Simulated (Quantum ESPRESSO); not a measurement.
# Bands by layer and vacuum level of monolayer T-TiTe2, part 6 of 7

How far below the vacuum do the levels of monolayer T-TiTe2 lie, and where along the normal do they sit? Spin–orbit coupling is left out of the bands unless a step names it.

From the literature, measured:
- Band energy, conduction band minimum at M against Fermi level: -0.08 eV (ARPES, 21.2 eV photons; MBE-grown single layer, measured above the CDW transition; Relative to Fermi level, so depends on doping and substrate charge transfer; telluride end of the alloy series). “Controlling the Charge Density Wave Transition in Single-Layer TiTe2xSe2(1–x) Alloys by Band Gap Engineering”, 2023, pmc:10786161.

Quantum ESPRESSO 7.5; DFT, PBEsol, plane waves, ultrasoft GBRV pseudopotentials, scalar-relativistic.

So far. Step 2 (The crystal that the slab is cut from: self-consistent …): The run ends at a pressure of -2.23 GPa, with forces up to 0.10 eV/Å. Step 4 (Projected DOS and spectra): At the Fermi level the DOS is 1.29 states/eV a cell, and on the broadened curves Ti 3d holds 69 % of the total there.

### Step 8. Bands by layer

The bands are solved at chosen points on the fixed potential, and their plane-wave coefficients give each state's share by layer.

The input, bands.in:

```
&control
  calculation = 'bands'
  prefix = 'pes'
  outdir = './tmp'
  pseudo_dir = './pp'
  verbosity = 'high'
/
&system
  ibrav = 0
  nat = 3
  ntyp = 2
  ecutwfc = 40.0
  ecutrho = 200.0
  occupations = 'smearing'
  nbnd = 20
  smearing = 'fd'
  degauss = 0.00147
/
&electrons
  conv_thr = 1.8e-08
  mixing_beta = 0.3
  electron_maxstep = 120
  mixing_mode = 'local-TF'
  diago_full_acc = .true.
/
ATOMIC_SPECIES
Te 127.6000 te_pbesol_v1.uspp.F.UPF
Ti 47.8670 ti_pbesol_v1.4.uspp.F.UPF
CELL_PARAMETERS angstrom
 3.777000210 0.000000000 0.000000000
 -1.888500100 3.270976610 0.000000000
 0.000000000 0.000000000 18.415349950
ATOMIC_POSITIONS crystal
Te 0.666666670 0.333333330 0.591387910
Ti 0.000000000 0.000000000 0.500000000
Te 0.333333330 0.666666670 0.408612090
K_POINTS crystal
48
 0.33333333 0.33333333 0.00000000 1
 0.31666667 0.31666667 0.00000000 1
 0.30000000 0.30000000 0.00000000 1
 0.28333333 0.28333333 0.00000000 1
 0.26666667 0.26666667 0.00000000 1
 0.25000000 0.25000000 0.00000000 1
 ! [... 40 more points ...]
 0.36666667 0.26666667 0.00000000 1
 0.35000000 0.30000000 0.00000000 1
```

On the command line:

```console
> OMP_NUM_THREADS=1 mpirun -n 4 pw.x -nk 4 -in bands.in > bands.out
```

The program printed:

```text
[banner, memory and clock lines left out]
Program PWSCF v.7.5 starts

          URL

     Atomic positions and unit cell read from directory:
     ./tmp/pes.save/

     Message from routine setup:
     using ibrav=0 with symmetry is DISCOURAGED, use correct ibrav instead

     G-vector sticks info

     bravais-lattice index     =            0
     lattice parameter (alat)  =       7.1375  a.u.
     unit-cell volume          =    1535.3275 (a.u.)^3
     number of atoms/cell      =            3
     number of atomic types    =            2
     number of electrons       =        24.00
     number of Kohn-Sham states=           20
     kinetic-energy cutoff     =      40.0000  Ry
     charge density cutoff     =     200.0000  Ry
     Exchange-correlation= SLA  PW   PSX  PSC
                           (   1   4  10   8   0   0   0)

     celldm(1)=   7.137496  celldm(2)=   0.000000  celldm(3)=   0.000000
     celldm(4)=   0.000000  celldm(5)=   0.000000  celldm(6)=   0.000000

     crystal axes: (cart. coord. in units of alat)
               a(1) = (   1.000000   0.000000   0.000000 )
               a(2) = (  -0.500000   0.866025   0.000000 )
               a(3) = (   0.000000   0.000000   4.875655 )

     reciprocal axes: (cart. coord. in units 2 pi/alat)
               b(1) = (  1.000000  0.577351 -0.000000 )
               b(2) = (  0.000000  1.154701  0.000000 )
               b(3) = (  0.000000 -0.000000  0.205101 )

     PseudoPot. # 1 for Te read from file:
     ./pp/te_pbesol_v1.uspp.F.UPF
     Pseudo is Ultrasoft + core correction, Zval =  6.0
     Generated by new atomic code, or converted to UPF format
     Using radial grid of  891 points,  5 beta functions with:
                l(1) =   0
                l(2) =   0
                l(3) =   1
                l(4) =   1
                l(5) =   2
     Q(r) pseudized with  6 coefficients,  rinner =    1.800   1.800   1.800
                                                       1.800   1.800

     PseudoPot. # 2 for Ti read from file:
     ./pp/ti_pbesol_v1.4.uspp.F.UPF
     Pseudo is Ultrasoft + core correction, Zval = 12.0
     Generated by new atomic code, or converted to UPF format
     Using radial grid of  851 points,  6 beta functions with:
                l(1) =   0
                l(2) =   0
                l(3) =   1
                l(4) =   1
                l(5) =   2
                l(6) =   2
     Q(r) pseudized with  6 coefficients,  rinner =    1.000   1.000   1.000
                                                       1.000   1.000

     atomic species   valence    mass     pseudopotential
     Te                6.00   127.60000     Te( 1.00)
     Ti               12.00    47.86700     Ti( 1.00)

     12 Sym. Ops., with inversion, found

                                    s                        frac. trans.

      isym =  1     identity

 cryst.   s( 1) = (     1          0          0      )
                  (     0          1          0      )
                  (     0          0          1      )

 cart.    s( 1) = (  1.0000000  0.0000000  0.0000000 )
                  (  0.0000000  1.0000000  0.0000000 )
                  (  0.0000000  0.0000000  1.0000000 )

      isym =  2     180 deg rotation - cart. axis [1,0,0]

 cryst.   s( 2) = (     1          0          0      )
                  (    -1         -1          0      )
                  (     0          0         -1      )

 cart.    s( 2) = (  1.0000000 -0.0000000  0.0000000 )
                  (  0.0000000 -1.0000000  0.0000000 )
                  (  0.0000000  0.0000000 -1.0000000 )

      isym =  3     120 deg rotation - cryst. axis [0,0,1]

 cryst.   s( 3) = (     0          1          0      )
                  (    -1         -1          0      )
                  (     0          0          1      )

 cart.    s( 3) = ( -0.5000000 -0.8660258  0.0000000 )
                  (  0.8660250 -0.5000000  0.0000000 )
                  (  0.0000000  0.0000000  1.0000000 )

      isym =  4     120 deg rotation - cryst. axis [0,0,-1]

 cryst.   s( 4) = (    -1         -1          0      )
                  (     1          0          0      )
                  (     0          0          1      )

 cart.    s( 4) = ( -0.5000000  0.8660258  0.0000000 )
                  ( -0.8660250 -0.5000000  0.0000000 )
                  (  0.0000000  0.0000000  1.0000000 )

      isym =  5     180 deg rotation - cryst. axis [0,1,0]

 cryst.   s( 5) = (    -1         -1          0      )
[...]
cart.    s( 5) = ( -0.5000000 -0.8660258  0.0000000 )
[...]
isym =  6     180 deg rotation - cryst. axis [1,1,0]

 cryst.   s( 6) = (     0          1          0      )
[...]
cart.    s( 6) = ( -0.5000000  0.8660258  0.0000000 )
[...]
isym =  7     inversion

 cryst.   s( 7) = (    -1          0          0      )
[...]
cart.    s( 7) = ( -1.0000000 -0.0000000  0.0000000 )
[...]
isym =  8     inv. 180 deg rotation - cart. axis [1,0,0]

 cryst.   s( 8) = (    -1          0          0      )
[...]
cart.    s( 8) = ( -1.0000000  0.0000000  0.0000000 )
[...]
isym =  9     inv. 120 deg rotation - cryst. axis [0,0,1]

 cryst.   s( 9) = (     0         -1          0      )
[...]
cart.    s( 9) = (  0.5000000  0.8660258  0.0000000 )
[...]
isym = 10     inv. 120 deg rotation - cryst. axis [0,0,-1]

 cryst.   s(10) = (     1          1          0      )
[...]
cart.    s(10) = (  0.5000000 -0.8660258  0.0000000 )
[...]
isym = 11     inv. 180 deg rotation - cryst. axis [0,1,0]

 cryst.   s(11) = (     1          1          0      )
                  (     0         -1          0      )
                  (     0          0          1      )

 cart.    s(11) = (  0.5000000  0.8660258  0.0000000 )
                  (  0.8660250 -0.5000000  0.0000000 )
                  (  0.0000000  0.0000000  1.0000000 )

      isym = 12     inv. 180 deg rotation - cryst. axis [1,1,0]

 cryst.   s(12) = (     0         -1          0      )
                  (    -1          0          0      )
                  (     0          0          1      )

 cart.    s(12) = (  0.5000000 -0.8660258  0.0000000 )
                  ( -0.8660250 -0.5000000  0.0000000 )
                  (  0.0000000  0.0000000  1.0000000 )

   Cartesian axes

     site n.     atom                  positions (alat units)
         1        Te     tau(   1) = (   0.5000000   0.2886750   2.8834034  )
         2        Ti     tau(   2) = (   0.0000000   0.0000000   2.4378275  )
[...]
k(    7) = (   0.2333333   0.4041454   0.0000000), wk =   0.0416667
        k(    8) = (   0.2166667   0.3752779   0.0000000), wk =   0.0416667
        k(    9) = (   0.2000000   0.3464103   0.0000000), wk =   0.0416667
        k(   10) = (   0.1833333   0.3175428   0.0000000), wk =   0.0416667
        k(   11) = (   0.1666667   0.2886753   0.0000000), wk =   0.0416667
        k(   12) = (   0.1500000   0.2598077   0.0000000), wk =   0.0416667
        k(   13) = (   0.1333333   0.2309402   0.0000000), wk =   0.0416667
        k(   14) = (   0.1166667   0.2020727   0.0000000), wk =   0.0416667
        k(   15) = (   0.1000000   0.1732052   0.0000000), wk =   0.0416667
        k(   16) = (   0.0833333   0.1443376   0.0000000), wk =   0.0416667
[...]
cryst. coord.
[...]
k(   41) = (   0.4666667   0.0666667   0.0000000), wk =   0.0416667
        k(   42) = (   0.4500000   0.1000000   0.0000000), wk =   0.0416667
        k(   43) = (   0.4333333   0.1333333   0.0000000), wk =   0.0416667
        k(   44) = (   0.4166667   0.1666667   0.0000000), wk =   0.0416667
        k(   45) = (   0.4000000   0.2000000   0.0000000), wk =   0.0416667
        k(   46) = (   0.3833333   0.2333333   0.0000000), wk =   0.0416667
        k(   47) = (   0.3666667   0.2666667   0.0000000), wk =   0.0416667
        k(   48) = (   0.3500000   0.3000000   0.0000000), wk =   0.0416667

     Dense  grid:    73207 G-vectors     FFT dimensions: (  36,  36, 160)

     Smooth grid:    52455 G-vectors     FFT dimensions: (  30,  30, 144)

     Dynamical RAM for                 wfc:       2.00 MB

     Dynamical RAM for     wfc (w. buffer):       2.00 MB

     Dynamical RAM for           str. fact:       2.23 MB

     Dynamical RAM for           local pot:       0.00 MB

     Dynamical RAM for          nlocal pot:       4.40 MB

     Dynamical RAM for                qrad:       2.27 MB

     Dynamical RAM for          rho,v,vnew:       8.10 MB

     Dynamical RAM for           G-vectors:       4.59 MB

     Dynamical RAM for          h,s,v(r/c):       0.07 MB

     Dynamical RAM for          <psi|beta>:       0.01 MB

     Dynamical RAM for                 psi:       4.00 MB

     Dynamical RAM for                hpsi:       4.00 MB

     Dynamical RAM for                spsi:       4.00 MB

     Dynamical RAM for      wfcinit/wfcrot:       4.01 MB

     Dynamical RAM for           addusdens:      53.34 MB

     The potential is recalculated from file :
     ./tmp/pes.save/charge-density

     negative rho (up, down):  3.427E-03 0.000E+00
     Starting wfcs are   18 randomized atomic wfcs +    2 random wfcs

     Band Structure Calculation
     Davidson diagonalization with overlap

     Computing kpt #:     1  of    12 on this pool

     Computing kpt #:     2  of    12 on this pool

     Computing kpt #:     3  of    12 on this pool

     Computing kpt #:     4  of    12 on this pool

     Computing kpt #:     5  of    12 on this pool

     Computing kpt #:     6  of    12 on this pool

     Computing kpt #:     7  of    12 on this pool

     Computing kpt #:     8  of    12 on this pool

     Computing kpt #:     9  of    12 on this pool

     Computing kpt #:    10  of    12 on this pool

     Computing kpt #:    11  of    12 on this pool

     Computing kpt #:    12  of    12 on this pool

     ethr =  7.50E-11,  avg # of iterations = 46.6

     End of band structure calculation

          k = 0.3333 0.5774 0.0000 (  6591 PWs)   bands (ev):

   -57.7330 -34.1160 -34.1160 -34.0518 -10.7150 -10.7150  -4.3646  -4.1520
    -4.1520  -3.1163  -2.3535  -2.3535   0.4806   0.7699   0.7699   2.0166
     2.0166   4.7336   5.8770   5.8770

          k = 0.3167 0.5485 0.0000 (  6577 PWs)   bands (ev):

   -57.7330 -34.1180 -34.1137 -34.0518 -10.7335 -10.7106  -4.4433  -4.1761
    -4.0247  -3.0943  -2.3810  -2.3274   0.4737   0.7493   0.7929   1.8893
     2.1555   4.7487   5.7423   5.9493

          k = 0.3000 0.5196 0.0000 (  6581 PWs)   bands (ev):

   -57.7331 -34.1197 -34.1113 -34.0520 -10.7733 -10.7160  -4.5261  -4.2066
    -3.8279  -3.0347  -2.4344  -2.2795   0.4609   0.7302   0.8113   1.7765
     2.3007   4.7963   5.5362   6.0397

          k = 0.2833 0.4907 0.0000 (  6583 PWs)   bands (ev):

   -57.7331 -34.1207 -34.1090 -34.0522 -10.8360 -10.7323  -4.5578  -4.2302
    -3.6178  -2.9482  -2.5145  -2.2086   0.4456   0.7142   0.8194   1.6876
     2.4367   4.8764   5.3383   6.1366

          k = 0.2667 0.4619 0.0000 (  6579 PWs)   bands (ev):

   -57.7332 -34.1212 -34.1066 -34.0525 -10.9211 -10.7603  -4.5328  -4.2363
    -3.4064  -2.8430  -2.6168  -2.1152   0.4221   0.7012   0.8240   1.6261
     2.5471   4.9860   5.1855   6.2057

          k = 0.2500 0.4330 0.0000 (  6543 PWs)   bands (ev):

   -57.7334 -34.1210 -34.1043 -34.0530 -11.0265 -10.7998  -4.4522  -4.2188
    -3.2092  -2.7270  -2.7238  -2.0011   0.3815   0.6908   0.8385   1.5890
     2.6163   5.0959   5.1174   6.1260

          k = 0.2333 0.4041 0.0000 (  6551 PWs)   bands (ev):

   -57.7336 -34.1201 -34.1021 -34.0535 -11.1485 -10.8501  -4.3210  -4.1746
    -3.0845  -2.7848  -2.5925  -1.8702   0.3227   0.6825   0.8699   1.5718
     2.6352   5.0719   5.2452   5.9187

          k = 0.2167 0.3753 0.0000 (  6547 PWs)   bands (ev):

   -57.7338 -34.1186 -34.1000 -34.0542 -11.2829 -10.9098  -4.1490  -4.1035
    -3.1326  -2.6850  -2.4493  -1.7276   0.2537   0.6761   0.9131   1.5735
     2.6058   5.0948   5.2792   5.8005

          k = 0.2000 0.3464 0.0000 (  6549 PWs)   bands (ev):

[...]
2.5394   5.1240   5.1364   5.8498

          k = 0.1833 0.3175 0.0000 (  6535 PWs)   bands (ev):

[...]
2.4504   4.9246   5.1103   5.8340

          k = 0.1667 0.2887 0.0000 (  6529 PWs)   bands (ev):

[...]
2.3521   4.7089   5.0313   5.6834

          k = 0.1500 0.2598 0.0000 (  6547 PWs)   bands (ev):

[...]
2.2559   4.5055   4.9046   5.5057

          k = 0.1333 0.2309 0.0000 (  6547 PWs)   bands (ev):

[...]
2.1737   4.3191   4.7582   5.3326

          k = 0.1167 0.2021 0.0000 (  6557 PWs)   bands (ev):

[...]
2.2294   4.1514   4.6112   5.1713

          k = 0.1000 0.1732 0.0000 (  6541 PWs)   bands (ev):

[...]
2.4103   4.0029   4.4740   5.0234

          k = 0.0833 0.1443 0.0000 (  6549 PWs)   bands (ev):

[...]
2.5823   3.8735   4.3525   4.8893

[...]
k = 0.4667 0.3464 0.0000 (  6570 PWs)   bands (ev):

[...]
2.6028   4.2882   4.6553   5.5489

          k = 0.4500 0.3753 0.0000 (  6576 PWs)   bands (ev):

[...]
2.5875   4.4327   4.8198   5.9102

          k = 0.4333 0.4041 0.0000 (  6580 PWs)   bands (ev):

[...]
2.5603   4.5800   4.9809   6.3625

          k = 0.4167 0.4330 0.0000 (  6576 PWs)   bands (ev):

[...]
2.5175   4.6980   5.1481   6.2126

          k = 0.4000 0.4619 0.0000 (  6577 PWs)   bands (ev):

   -57.7331 -34.1240 -34.1054 -34.0522 -10.7909 -10.7845  -4.9155  -4.2447
    -3.2421  -2.8081  -2.3707  -2.2867   0.2564   0.7839   0.8386   1.8168
     2.4556   4.7685   5.3266   6.0195

          k = 0.3833 0.4907 0.0000 (  6591 PWs)   bands (ev):

   -57.7331 -34.1222 -34.1081 -34.0521 -10.7674 -10.7541  -4.7796  -4.1995
    -3.5293  -2.9252  -2.3695  -2.3224   0.3507   0.7996   0.7997   1.7874
     2.3723   4.7886   5.5145   5.8878

          k = 0.3667 0.5196 0.0000 (  6577 PWs)   bands (ev):

   -57.7330 -34.1203 -34.1109 -34.0519 -10.7454 -10.7295  -4.6281  -4.1639
    -3.8014  -3.0253  -2.3564  -2.3481   0.4239   0.7692   0.8006   1.8179
     2.2679   4.7723   5.7000   5.8299

          k = 0.3500 0.5485 0.0000 (  6581 PWs)   bands (ev):

   -57.7330 -34.1182 -34.1136 -34.0518 -10.7273 -10.7150  -4.4689  -4.1466
    -4.0330  -3.0928  -2.3595  -2.3476   0.4681   0.7579   0.7888   1.8991
     2.1466   4.7459   5.8326   5.8483

     XML data file, pseudopotentials, collected wavefunctions

                                        0.00s GPU  (     559 calls)
```

It took 8.9 s on 4 MPI ranks of AMD EPYC 9R45, shared host.

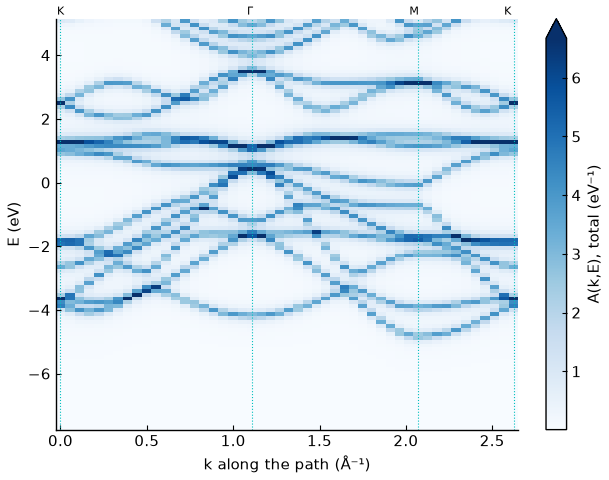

A(k,E), total over k along the path and E. Zero: Fermi level.

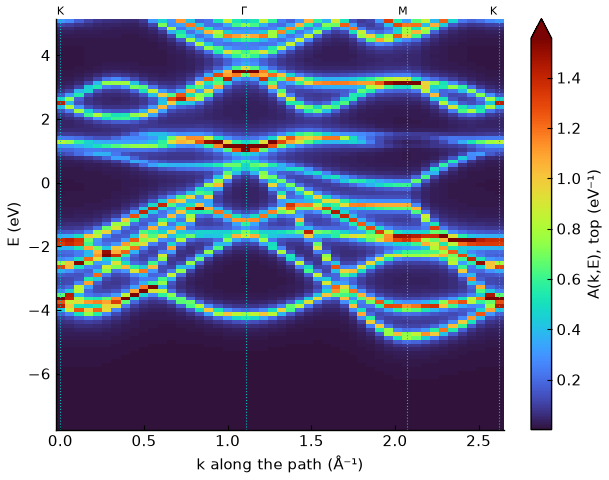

A(k,E), top over k along the path and E. Zero: Fermi level.

(Continued in part 7 of 7.)

[Logs are printed without paths, hosts, clocks, repeated set-up lines and the standing remarks that a program may print on its own settings, such as how far it seeks lower states.]

[Hosts, paths, dates, database ids (printed as entryN), source tags and the programs' standing remarks are cut or masked in the printed files.]

[Maps of the electrostatic potential energy from the unnamed code leave out the sawtooth potential of an applied field or a dipole correction, so their vacuum need not be flat; work functions include it.]
